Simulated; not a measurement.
# YCo2B2C: a relaxation, part 2 of 2

Aim: relax the cell and atoms of YCo2B2C.

DFT PBEsol, scalar-relativistic, plane waves, PAW. The steps go on from the part before.

**3. Relaxing cell and atoms**

The input, input.yaml:

```yaml
crystal:
  lattice:
    - [-1.768858, 1.768858, 5.186128]
    - [1.768858, -1.768858, 5.186128]
    - [1.768858, 1.768858, -5.186128]
  atoms:
    - { symbol: "Y", position: [0.5, 0.5, 0.0] }
    - { symbol: Co, position: [0.75, 0.25, 0.5] }
    - { symbol: Co, position: [0.25, 0.75, 0.5] }
    - { symbol: B, position: [0.145466, 0.145466, 0.0] }
    - { symbol: B, position: [0.854534, 0.854534, 0.0] }
    - { symbol: C, position: [0.0, 0.0, 0.0] }
basis:
  ecutwfc: 420
kpoints:
  mp_grid: { grid: [14, 14, 14] }
hamiltonian:
  xc: pbesol
scf:
  occupations: { method: gaussian, width: 0.1 }
output:
  forces: true
  stress: true
  eigenvalues: true
relax:
  adjacent_minimum: "off"
  f_tol: 0.005
  max_steps: 80
  cell: { stress_tol: 0.05 }
```

Command:

```
> dft run input.yaml --threads 1 --pin off --max-ram 2560MiB --backend cpu --events-out ev --progress --plain --runs-dir out
```

The log of the run:

```text
Warning: RAYON_NUM_THREADS=1 ignored (pool sized by the plan → 1); use --threads N
basis.fft_grid_basis auto: the FFT boxes are laid along the combinations [[1, 0, 1], [0, 1, 1], [0, 0, 1]] of the cell's own vectors, 3.538, 3.538 and 5.758 Å long. The dense box has 24×24×40 points. Along the cell's own vectors, as sized, it would have 40×40×40, 2.78 times as many. Of the 16 symmetry operations that the crystal satisfies within crystal.symmetry.tolerance (time reversal apart; of a slab, those that keep its plane) the dense box along the cell's own vectors carries 16, and the one as laid loses 12 of those. basis.fft_grid_basis: typed keeps the cell's own vectors: state it where this run's energies or levels are differenced outside the engine with another run's, or held beside a run that keeps those vectors.
Engine: dft, aarch64-unknown-linux-gnu
Pseudopotentials: kind: paw
Pseudopotential: Y, paw, valence charge 11, recommended cutoff 420 eV (normal), Y.paw
Pseudopotential: Co, paw, valence charge 17, recommended cutoff 420 eV (normal), Co.paw
Pseudopotential: B, paw, valence charge 3, recommended cutoff 420 eV (normal), B.paw
Pseudopotential: C, paw, valence charge 4, recommended cutoff 420 eV (normal), C.paw
Functional definition: PBEsol
  exchange = pbesol_x
  correlation = pbesol_c
Crystal: 6 atoms, lattice volume = 64.907 Å³
Basis set: ecut = 420 eV, 1289 PW (Γ), FFT grids on a1+a3, a2+a3, a3, exchange–correlation on 48×48×80 points (8 copies of the dense FFT grid, shifted against one another)
Bands: 34, of which v1, the nominal top of the filled ones, is band 28 counted from 1 (27 counted from 0)
Symmetry: 16 space group operations
Space group: I4/mmm (ITA 139), of the structure as read, at distance tolerance 4.0e-5 Å
k-points: 244 of 2744
Non-local potential: Y, projectors of the file, l = 0: 3, l = 1: 2, l = 2: 2, l = 3: 1
Non-local potential: Co, projectors of the file, l = 0: 3, l = 1: 2, l = 2: 3, l = 3: 1
Non-local potential: B, projectors of the file, l = 0: 2, l = 1: 2, l = 2: 1
Non-local potential: C, projectors of the file, l = 0: 2, l = 1: 2, l = 2: 1
PAW form: soft (Blöchl's): semilocal exchange-correlation on the pseudo side does not see the compensation charge
PAW frozen core: Y, regenerated for the run's functional, and the local potential with it (the file was generated under x = pbe(κ = 0.804, μ = 0.2195149727645171), c = pbe(β = 0.06672455060314922))
PAW frozen core: Co, regenerated for the run's functional, and the local potential with it (the file was generated under x = pbe(κ = 0.804, μ = 0.2195149727645171), c = pbe(β = 0.06672455060314922))
PAW frozen core: B, regenerated for the run's functional, and the local potential with it (the file was generated under x = pbe(κ = 0.804, μ = 0.2195149727645171), c = pbe(β = 0.06672455060314922))
PAW frozen core: C, regenerated for the run's functional, and the local potential with it (the file was generated under x = pbe(κ = 0.804, μ = 0.2195149727645171), c = pbe(β = 0.06672455060314922))
PAW one-centre angular grid: Y, 590 points (default); XC on 64 Gauss nodes
PAW one-centre angular grid: Co, 590 points (default); XC on 64 Gauss nodes
PAW one-centre angular grid: B, 110 points (default); XC on 64 Gauss nodes
PAW one-centre angular grid: C, 110 points (default); XC on 64 Gauss nodes
Initial density: superposition of atomic densities (neutral atoms: chi_scale 0, normalization atom), corrected by the library's trained network
Initial wavefunctions: pseudopotential atomic-orbital guess
Functional: x = pbesol(κ = 0.804, μ = 0.12345679012345678), c = pbesol(β = 0.046)
SCF iter   1: F=—  HF=-14536.018299 eV  |F-HF|=—  |Δ(HF+E_count)|=         —  Δρ=2.09e-2  dr2=2.04e-1  ethr=1.77e-3  ⟨swp⟩=5.6  Hψ=30795  notcnv=0
preconditioner: auto → Kerker (q_TF=auto, 2.654 Å⁻¹)  [metal: Δε(μ)=0.002 eV  Ē_g=9.476 eV  σ=0.100 eV  W_gap=0.01  n_scr=24 (ndim 8)  ℏωp=28.0 eV  f_vac=0.000  D(μ)=3.96/eV (n_scr^D=32)]
SCF iter   2: F=—  HF=-14535.996343 eV  |F-HF|=—  |Δ(HF+E_count)|=   2.20e-2  Δρ=5.68e-3  dr2=2.35e-2  ethr=3.70e-4  ⟨swp⟩=2.0  Hψ=11290  notcnv=0  defer=209
SCF iter   3: F=—  HF=-14535.992932 eV  |F-HF|=—  |Δ(HF+E_count)|=   3.41e-3  Δρ=1.36e-3  dr2=2.72e-3  ethr=4.28e-5  ⟨swp⟩=1.3  Hψ=8411  notcnv=0  defer=209
SCF iter   4: F=—  HF=-14535.992358 eV  |F-HF|=—  |Δ(HF+E_count)|=   5.74e-4  Δρ=3.99e-4  dr2=1.98e-4  ethr=4.94e-6  ⟨swp⟩=2.0  Hψ=10797  notcnv=0  defer=209
SCF iter   5: F=—  HF=-14535.992317 eV  |F-HF|=—  |Δ(HF+E_count)|=   4.12e-5  Δρ=2.55e-4  dr2=1.89e-5  ethr=3.61e-7  ⟨swp⟩=2.0  Hψ=10864  notcnv=0  defer=209
SCF iter   6: F=—  HF=-14535.992293 eV  |F-HF|=—  |Δ(HF+E_count)|=   2.42e-5  Δρ=9.74e-5  dr2=7.28e-6  ethr=3.44e-8  ⟨swp⟩=2.0  Hψ=11312  notcnv=0  defer=212
SCF iter   7: F=—  HF=-14535.992293 eV  |F-HF|=—  |Δ(HF+E_count)|=   2.94e-7  Δρ=4.45e-5  dr2=2.01e-6  ethr=1.32e-8  ⟨swp⟩=1.0  Hψ=7910  notcnv=0  defer=212
SCF iter   8: F=-14535.992292 eV  HF=-14535.992292 eV  |F-HF|=1.40e-8  |Δ(HF+E_count)|=   2.06e-7  Δρ=6.61e-6  dr2=2.68e-8  ethr=1.82e-10  ⟨swp⟩=8.2  Hψ=34655  notcnv=0
SCF 1 converged in 8 iterations: F = -14535.992292 eV  dr2 = 2.68e-8
relax step   1: F+E_penalty+E_count = -14535.99229235 eV  Δ(F+E_penalty+E_count) = +0.000e0 eV  max|allowed force component| = 2.074e-1 eV/Å  Δτ_max = 0.0000 Å  P = -7.276 GPa  Ω = 64.907 Å³  (8 SCF iters, dr2 threshold 1.00e-7 eV, accepted)
Crystal: 6 atoms, lattice volume = 63.144 Å³
Basis set: ecut = 420 eV, 1225 PW (Γ), FFT grids on a1+a3, a2+a3, a3, exchange–correlation on 48×48×80 points (8 copies of the dense FFT grid, shifted against one another)
Initial density: handed on by an earlier stage of this run
Initial wavefunctions: those handed on with the density
iter 1 solved again at ethr=3.29e-4 eV; its pass at ethr=3.10e-3 eV (dr2=1.81e-1 eV) is discarded
SCF iter   1: F=—  HF=-14536.063143 eV  |F-HF|=—  |Δ(HF+E_count)|=         —  Δρ=1.71e-2  dr2=1.84e-1  ethr=3.29e-4  ⟨swp⟩=1.0  Hψ=39170  notcnv=0
preconditioner: auto → Kerker (q_TF=auto, 2.666 Å⁻¹)  [metal: Δε(μ)=0.001 eV  Ē_g=9.624 eV  σ=0.100 eV  W_gap=0.01  n_scr=24 (ndim 8)  ℏωp=28.4 eV  f_vac=0.000  D(μ)=4.21/eV (n_scr^D=32)]
SCF iter   2: F=—  HF=-14536.051643 eV  |F-HF|=—  |Δ(HF+E_count)|=   1.15e-2  Δρ=6.22e-3  dr2=3.45e-2  ethr=3.29e-4  ⟨swp⟩=1.0  Hψ=8296  notcnv=0
SCF iter   3: F=—  HF=-14536.048214 eV  |F-HF|=—  |Δ(HF+E_count)|=   3.43e-3  Δρ=1.43e-3  dr2=2.64e-3  ethr=6.28e-5  ⟨swp⟩=1.0  Hψ=8301  notcnv=0
SCF iter   4: F=—  HF=-14536.047960 eV  |F-HF|=—  |Δ(HF+E_count)|=   2.55e-4  Δρ=4.80e-4  dr2=1.26e-4  ethr=4.80e-6  ⟨swp⟩=1.8  Hψ=9201  notcnv=0
SCF iter   5: F=—  HF=-14536.047913 eV  |F-HF|=—  |Δ(HF+E_count)|=   4.64e-5  Δρ=1.54e-4  dr2=1.74e-5  ethr=2.30e-7  ⟨swp⟩=2.3  Hψ=12188  notcnv=0
SCF iter   6: F=—  HF=-14536.047912 eV  |F-HF|=—  |Δ(HF+E_count)|=   8.43e-7  Δρ=4.65e-5  dr2=2.42e-6  ethr=3.17e-8  ⟨swp⟩=1.0  Hψ=8298  notcnv=0
SCF iter   7: F=-14536.047912 eV  HF=-14536.047912 eV  |F-HF|=1.67e-7  |Δ(HF+E_count)|=   3.91e-7  Δρ=2.81e-5  dr2=2.12e-7  ethr=1.09e-9  ⟨swp⟩=5.3  Hψ=33551  notcnv=0
SCF 2 converged in 7 iterations: F = -14536.047912 eV  dr2 = 2.12e-7
relax step   2: F+E_penalty+E_count = -14536.04791194 eV  Δ(F+E_penalty+E_count) = -5.562e-2 eV  max|allowed force component| = 2.225e-1 eV/Å  Δτ_max = 0.0008 Å  P = -1.883 GPa  Ω = 63.144 Å³  energy of the carried Pulay correction = +2.253e-3 eV  (7 SCF iters, dr2 threshold 6.00e-7 eV, accepted)
Crystal: 6 atoms, lattice volume = 62.516 Å³
Basis set: ecut = 420 eV, 1209 PW (Γ), FFT grids on a1+a3, a2+a3, a3, exchange–correlation on 48×48×80 points (8 copies of the dense FFT grid, shifted against one another)
iter 1 solved again at ethr=1.94e-5 eV; its pass at ethr=3.10e-3 eV (dr2=1.07e-2 eV) is discarded
SCF iter   1: F=—  HF=-14536.055015 eV  |F-HF|=—  |Δ(HF+E_count)|=         —  Δρ=4.42e-3  dr2=1.03e-2  ethr=1.94e-5  ⟨swp⟩=1.1  Hψ=36685  notcnv=0
preconditioner: auto → Kerker (q_TF=auto, 2.671 Å⁻¹)  [metal: Δε(μ)=0.006 eV  Ē_g=9.666 eV  σ=0.100 eV  W_gap=0.03  n_scr=24 (ndim 8)  ℏωp=28.6 eV  f_vac=0.000  D(μ)=3.81/eV (n_scr^D=32)]
SCF iter   2: F=—  HF=-14536.054211 eV  |F-HF|=—  |Δ(HF+E_count)|=   8.04e-4  Δρ=1.45e-3  dr2=1.44e-3  ethr=1.87e-5  ⟨swp⟩=1.0  Hψ=8296  notcnv=0
SCF iter   3: F=—  HF=-14536.054026 eV  |F-HF|=—  |Δ(HF+E_count)|=   1.84e-4  Δρ=3.05e-4  dr2=8.30e-5  ethr=2.61e-6  ⟨swp⟩=1.1  Hψ=8326  notcnv=0
SCF iter   4: F=—  HF=-14536.053999 eV  |F-HF|=—  |Δ(HF+E_count)|=   2.71e-5  Δρ=1.47e-4  dr2=1.18e-5  ethr=1.51e-7  ⟨swp⟩=2.0  Hψ=11401  notcnv=0
iter 5 did not close the SCF: its close was put off for the readings that it lacked (scf_convergence_deferred on its scf_iter line)
SCF iter   5: F=-14536.053997 eV  HF=-14536.053997 eV  |F-HF|=1.27e-7  |Δ(HF+E_count)|=   1.79e-6  Δρ=2.42e-5  dr2=3.05e-7  ethr=2.14e-8  ⟨swp⟩=2.1  Hψ=9934  notcnv=0
SCF iter   6: F=-14536.053997 eV  HF=-14536.053997 eV  |F-HF|=7.00e-8  |Δ(HF+E_count)|=  3.24e-10  Δρ=1.91e-5  dr2=7.16e-8  ethr=5.54e-10  ⟨swp⟩=2.4  Hψ=29898  notcnv=0
SCF 3 converged in 6 iterations: F = -14536.053997 eV  dr2 = 7.16e-8
relax step   3: F+E_penalty+E_count = -14536.05399733 eV  Δ(F+E_penalty+E_count) = -6.085e-3 eV  max|allowed force component| = 1.259e-1 eV/Å  Δτ_max = 0.0052 Å  P = +0.140 GPa  Ω = 62.516 Å³  energy of the carried Pulay correction = +3.071e-3 eV  (6 SCF iters, dr2 threshold 6.00e-7 eV, accepted)
[... 10 lines left out ...]
relax step   4: F+E_penalty+E_count = -14536.05477233 eV  Δ(F+E_penalty+E_count) = -7.750e-4 eV  max|allowed force component| = 2.792e-2 eV/Å  Δτ_max = 0.0074 Å  P = -0.039 GPa  Ω = 62.529 Å³  energy of the carried Pulay correction = +3.054e-3 eV  (6 SCF iters, dr2 threshold 6.00e-7 eV, accepted)
[... 12 lines left out ...]
relax step   5: F+E_penalty+E_count = -14536.05484228 eV  Δ(F+E_penalty+E_count) = -6.995e-5 eV  max|allowed force component| = 9.807e-4 eV/Å  Δτ_max = 0.0001 Å  P = +0.006 GPa  Ω = 62.521 Å³  energy of the carried Pulay correction = +3.064e-3 eV  (6 SCF iters, dr2 threshold 2.06e-7 eV, accepted)
[... 10 lines left out ...]
relax step   6: F+E_penalty+E_count = -14536.05226791 eV  Δ(F+E_penalty+E_count) = +2.574e-3 eV  max|allowed force component| = 2.725e-4 eV/Å  Δτ_max = 0.0000 Å  P = -0.054 GPa  Ω = 62.521 Å³  stress off target by 6.46e-2 GPa  SCF on the basis re-selected at this cell (its energy is not comparable with the rows above)  (6 SCF iters)
[... 12 lines left out ...]
relax step   7: F+E_penalty+E_count = -14536.05229198 eV  Δ(F+E_penalty+E_count) = -2.407e-5 eV  max|allowed force component| = 8.813e-5 eV/Å  Δτ_max = 0.0001 Å  P = +0.000 GPa  Ω = 62.505 Å³  energy of the carried Pulay correction = +2.079e-5 eV  (6 SCF iters, dr2 threshold 1.04e-8 eV, accepted)
iter 1 solved again at ethr=1.98e-7 eV; its pass at ethr=3.10e-3 eV (dr2=1.09e-4 eV) is discarded
SCF iter   1: F=—  HF=-14536.052286 eV  |F-HF|=—  |Δ(HF+E_count)|=         —  Δρ=1.83e-6  dr2=1.02e-9  ethr=1.98e-7  ⟨swp⟩=3.6  Hψ=51450  notcnv=0
eigensolver tolerance schedule: the retry pair's looser diagonalisation over-reported the residual by 106754.70 of it (diagonalisation noise at an unbounded share of the residual, at the tolerance the schedule requests for it); recorded, not acted on — ethr = c·dr2/N_el stays at c = 1.0e-1
SCF iter   2: F=—  HF=-14536.052269 eV  |F-HF|=—  |Δ(HF+E_count)|=   1.70e-5  Δρ=7.49e-7  dr2=4.61e-10  ethr=1.85e-12  ⟨swp⟩=3.9  Hψ=22993  notcnv=0
SCF iter   3: F=—  HF=-14536.052269 eV  |F-HF|=—  |Δ(HF+E_count)|=  1.82e-11  Δρ=4.17e-7  dr2=1.92e-10  ethr=1.00e-12  ⟨swp⟩=1.0  Hψ=8296  notcnv=0
iter 4 did not close the SCF: its close was put off for the readings that it lacked (scf_convergence_deferred on its scf_iter line)
SCF iter   4: F=-14536.052269 eV  HF=-14536.052269 eV  |F-HF|=3.82e-11  |Δ(HF+E_count)|=  2.55e-11  Δρ=2.38e-7  dr2=4.73e-11  ethr=1.00e-12  ⟨swp⟩=1.0  Hψ=8296  notcnv=0
iter 5 did not close the SCF: its close was put off for the readings that it lacked (scf_convergence_deferred on its scf_iter line)
SCF iter   5: F=-14536.052269 eV  HF=-14536.052269 eV  |F-HF|=1.64e-11  |Δ(HF+E_count)|=  5.46e-12  Δρ=9.83e-8  dr2=1.23e-11  ethr=1.00e-12  ⟨swp⟩=1.0  Hψ=8296  notcnv=0
iter 6 did not close the SCF: its close was put off for the readings that it lacked (scf_convergence_deferred on its scf_iter line)
SCF iter   6: F=-14536.052269 eV  HF=-14536.052269 eV  |F-HF|=1.82e-12  |Δ(HF+E_count)|=  1.82e-12  Δρ=3.17e-8  dr2=4.55e-13  ethr=1.00e-12  ⟨swp⟩=1.0  Hψ=8296  notcnv=0
iter 7 did not close the SCF: its close was put off for the readings that it lacked (scf_convergence_deferred on its scf_iter line)
SCF iter   7: F=-14536.052269 eV  HF=-14536.052269 eV  |F-HF|=3.64e-12  |Δ(HF+E_count)|=  3.64e-12  Δρ=1.00e-8  dr2=5.92e-14  ethr=1.00e-12  ⟨swp⟩=1.0  Hψ=8296  notcnv=0
SCF iter   8: F=-14536.052269 eV  HF=-14536.052269 eV  |F-HF|=3.64e-12  |Δ(HF+E_count)|=  3.64e-12  Δρ=3.59e-9  dr2=4.69e-15  ethr=1.00e-12  ⟨swp⟩=1.9  Hψ=18392  notcnv=0
SCF 8 converged in 8 iterations: F = -14536.052269 eV  dr2 = 4.69e-15
relax step   8: F+E_penalty+E_count = -14536.05226927 eV  Δ(F+E_penalty+E_count) = +2.271e-5 eV  max|allowed force component| = 8.781e-5 eV/Å  Δτ_max = 0.0000 Å  P = +0.000 GPa  Ω = 62.505 Å³  stress off target by 6.90e-4 GPa  SCF on the basis re-selected at this cell (its energy is not comparable with the rows above)  (8 SCF iters)
basis re-selected at this cell: Δ(F+E_penalty+E_count) = +2.271e-5 eV, ΔP = -0.000 GPa vs the last step (what re-selecting the basis moved, of the pressure what is left beyond the Pulay correction that the steps carried, after the strain that the cell walked since its last selection, with what the two solves' SCF thresholds leave and, on support functions, any second-order correction that the steps lacked; it is no measure of the basis error at this ecutwfc). This SCF's stress stands 6.90e-4 GPa from its target on what of the cell is left free (relax.cell.stress_tol is 5.00e-2 GPa) and its largest allowed force component is 8.78e-5 eV/Å (relax.f_tol is 5.00e-3 eV/Å): within both
SCF converged after 8 iterations
Free energy (F): -14536.052269 eV
Harris-Foulkes:  -14536.052269 eV  (|F-HF|=3.64e-12)
Internal energy: -14536.033685 eV  (E = F + TS)
E sigma→0 (E₀):  -14536.042977 eV
Entropy (-TS):   -0.018585 eV (-3.097 meV/atom)
Fermi energy:    14.456645 eV
--- Per-component energies (eV) ---
  E_band       = -593.091071
  E_kinetic    = 1413.440656
  E_local      = -8322.048916  (includes V_loc(G=0)·N_el)
  E_nonlocal   = 1011.476170
  E_hartree    = 3548.833611
  E_xc         = -604.590617
  E_vxc        = -750.324442  (∫ρ·V_xc dr)
  E_paw        = -5985.526095  (= ΣΔE_a)
  E_vpaw       = -1043.301882  (= ΣTr[D̂ρ^β])
  E_aug_tail   = 0.000118  (compensation charges beyond the density's cutoff)
  E_ewald      = -5598.194746
  E_core_change = 0.576134  (= ΣΔE_core)
  E_smearing   = -0.018585  (= −TS)
  E_closure    = -0.000000  (closes the sum)
  Σ components = -14536.052269   (vs F -14536.052269, Δ=0.00e0)
--- Forces (eV/Å), atoms counted from 1 ---
  atom   1  Y      0.00000000     0.00000000    -0.00000000
  atom   2  Co     0.00000000    -0.00000000     0.00000000
  atom   3  Co     0.00000000     0.00000000     0.00000000
  atom   4  B      0.00000000    -0.00000000    -0.00008781
  atom   5  B      0.00000000    -0.00000000     0.00008781
  atom   6  C     -0.00000000     0.00000000     0.00000000
  max |Σ_I F_I| component: 4.55e-18 eV/Å
--- Stress (GPa, compression-positive) ---
       -0.000232       0.000000      -0.000000
        0.000000      -0.000232       0.000000
       -0.000000       0.000000       0.000690
  P = ⅓ Tr σ = 0.0001 GPa (0.001 kbar)
--- Band table (eV; the first three rows and the last of 244) ---
  k-point 0: bands = ["-79.7006", "-79.6574", "-43.2845", "-43.2845", "-43.1063", "-43.1063", "-42.9789", "-42.9370", "-26.9792", "-7.1315", "-6.9643", "-6.9643", "1.3209", "6.2036", "6.3131", "9.6839", "10.8496", "10.8496", "11.6524", "12.8193", "13.0057", "13.0057", "13.9207", "14.1586", "14.1586", "14.3818", "14.6676", "14.7344", "14.7344", "15.4301", "15.8537", "19.0065", "19.0084", "20.6838"]
  k-point 1: bands = ["-79.6996", "-79.6585", "-43.2857", "-43.2749", "-43.1164", "-43.1054", "-42.9779", "-42.9380", "-26.9753", "-7.1243", "-7.0014", "-6.9863", "1.4446", "6.2954", "6.3142", "9.7421", "10.6201", "10.8332", "11.7260", "12.7463", "12.8509", "13.0226", "13.7296", "13.7799", "13.8956", "14.5427", "14.5680", "14.5971", "15.1325", "15.5688", "16.0077", "19.0640", "19.5060", "20.5209"]
  k-point 2: bands = ["-79.6965", "-79.6615", "-43.2891", "-43.2478", "-43.1447", "-43.1030", "-42.9749", "-42.9409", "-26.9647", "-7.1048", "-7.0950", "-7.0474", "1.7578", "6.2625", "6.6219", "9.9136", "10.1008", "10.7985", "11.8764", "12.0876", "12.7825", "12.9923", "13.3408", "13.5159", "13.8337", "14.2187", "14.2951", "14.4143", "15.7498", "16.1613", "16.2583", "19.2131", "19.9226", "19.9711"]
  k-point 243: bands = ["-79.7006", "-79.6574", "-43.2845", "-43.2845", "-43.1063", "-43.1063", "-42.9789", "-42.9370", "-26.9786", "-7.1549", "-6.9636", "-6.9636", "1.5616", "4.6941", "8.8241", "9.0694", "11.1789", "11.1789", "11.6614", "11.7829", "11.7829", "12.8620", "13.0009", "13.7645", "14.3720", "14.3720", "14.6601", "15.4300", "15.7564", "17.4915", "17.4915", "18.1312", "18.1312", "18.9510"]
--- Relaxed structure (6 steps of the walk, 6 accepted, 2 SCFs on fresh bases) ---
  F+E_penalty+E_count = -14536.05226927 eV   max|allowed force component| = 8.781e-5 eV/Å   (the final SCF, on the basis selected at the relaxed cell)
  cell:  # Å, volume = 62.5055 Å³
    - [-1.7445294612713969, 1.7445294612713969, 5.134537735152107]
    - [1.7445294612713969, -1.7445294612713969, 5.134537735152107]
    - [1.7445294612713969, 1.7445294612713969, -5.134537735152107]
  atoms:
    - { symbol: Y, position: [0.49999999999999994, 0.49999999999999994, 1.610495726913084e-34] }
    - { symbol: Co, position: [0.7500000000000001, 0.24999999999999994, 0.5000000000000001] }
    - { symbol: Co, position: [0.24999999999999994, 0.7500000000000001, 0.5000000000000001] }
    - { symbol: B, position: [0.14658750440118357, 0.14658750440118357, 9.891804963561523e-35] }
    - { symbol: B, position: [0.8534124955988163, 0.8534124955988163, -2.1398795808962127e-37] }
    - { symbol: C, position: [1.045290602628305e-20, 1.045290602628305e-20, 1.696817330220727e-35] }
```

Wall time 3.9 min (1 thread of Arm Neoverse V1, shared host); peak memory 0.67 GiB.

The steps of the relaxation:

```
step  E - E(step 1) (eV/cell)  largest force component (eV/Å)  pressure (GPa)  volume (Å³)
   1                   0.0000                          0.2074           -7.28        64.91
   2                  -0.0556                          0.2225           -1.88        63.14
   3                  -0.0617                          0.1259            0.14        62.52
   4                  -0.0625                          0.0279           -0.04        62.53
   5                  -0.0625                          0.0010            0.01        62.52
   6                  -0.0600                          0.0003           -0.05        62.52
   7                  -0.0600                          0.0001            0.00        62.51
   8                  -0.0600                          0.0001            0.00        62.51
```

Step 1 is the start. Steps 6, 8 each repeat the geometry before them on a plane-wave basis chosen anew, so the energy can jump there without any move.

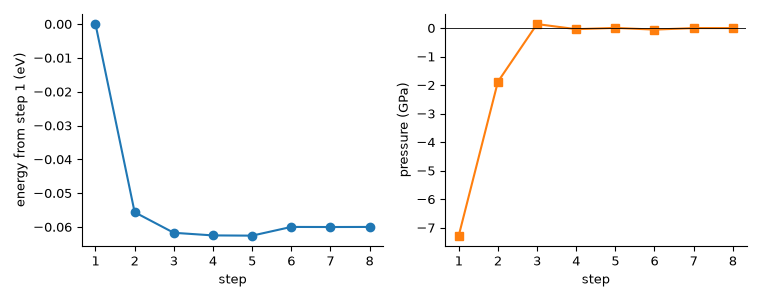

Energy and pressure along the relaxation.

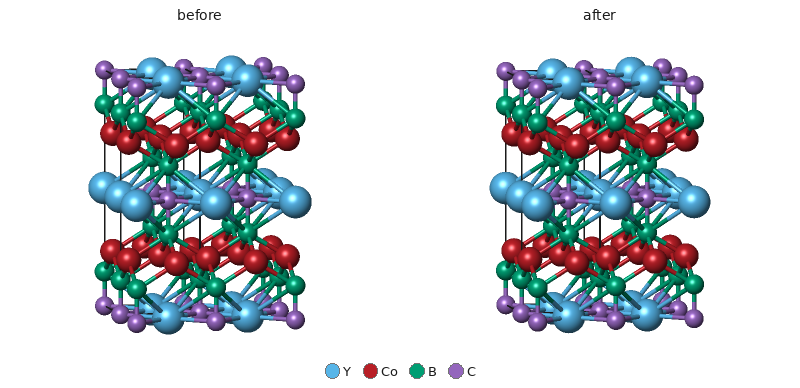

Before and after, at one scale.

Lengths and angles in the start's conventional setting:

|  | before | after | change |
| --- | --- | --- | --- |
| a (Å) | 3.538 | 3.489 | -1.4 % |
| b (Å) | 3.538 | 3.489 | -1.4 % |
| c (Å) | 10.372 | 10.269 | -1.0 % |
| volume (Å³/atom) | 10.82 | 10.42 | -3.7 % |
| shortest distance (Å) | 1.509 | 1.505 | -0.2 % |
| space group (0.01 Å) | I4/mmm | I4/mmm | same |

Forces and stress were held to the start's 16 operations: a distortion of lower symmetry was not tested.

**4. Outcome**

This closing draws on all 2 parts. Changes of volume or cell count from the first structure of part 1.

| quantity | value |
| --- | --- |
| relaxed cell (conventional) | a = 3.489 Å, b = 3.489 Å, c = 10.269 Å, α = 90.00°, β = 90.00°, γ = 90.00° |
| space group (0.01 Å) | I4/mmm (No. 139) |
| volume | 10.42 Å³/atom |
| formation energy (elements from runs with the same settings, not shown) | -0.49 eV/atom |
| gap on the mesh | none (metal) |

The relaxed volume is 3.7 % smaller than at the start. A spin-polarised run here lost its starting moments, which speaks against magnetism, though one start doesn't rule it out.
